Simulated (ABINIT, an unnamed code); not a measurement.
# Phonons of SiC computed with the unnamed code and ABINIT

Moissanite 3C (SiC, space group F4̄3m, No. 216), with a = 4.380 Å. All runs use PBE.

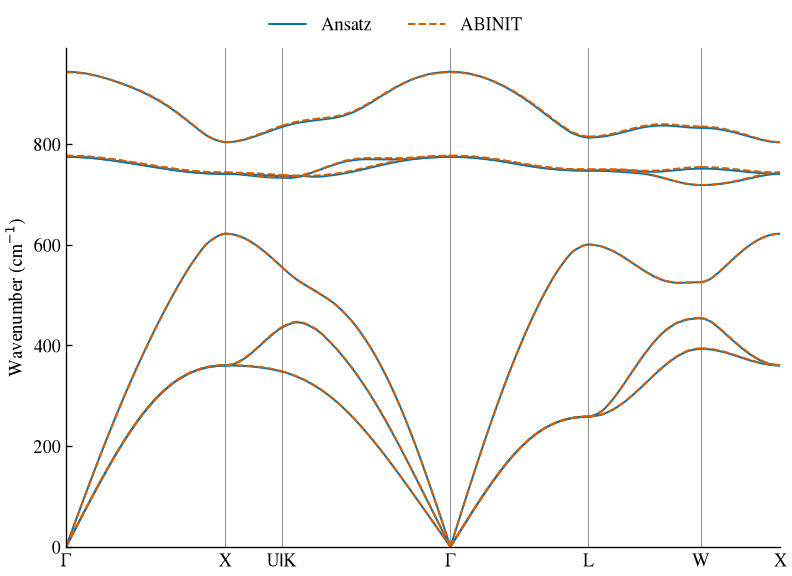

| branch at W | unnamed code (cm⁻¹) | ABINIT (cm⁻¹) |
| --- | --- | --- |
| 1 | 393 | 394 |
| 2 | 454 | 455 |
| 3 | 526 | 526 |
| 4 | 719 | 719 |
| 5 | 752 | 754 |
| 6 | 832 | 835 |

At the labelled points that lie on all the meshes, no frequency differs by more than 3.0 cm⁻¹, or 0.3 % of the highest one. Besides the program, at least the pseudopotentials, the cutoffs and the k-point meshes differ between the runs.

Wall times in the study that this comes from, which may hold more runs than are used here (PBE, SiC, 2 atoms), on shared hosts:

| program | run | k-mesh | cutoff | q-mesh | hardware | wall time |
| --- | --- | --- | --- | --- | --- | --- |
| unnamed code | DFPT phonons | 12×12×12 | 420 eV | 4×4×4 | 2 threads of Arm Neoverse V2 | 92 s |

Each time is that of one step. Some steps read the files of earlier runs, which need not all be listed here.
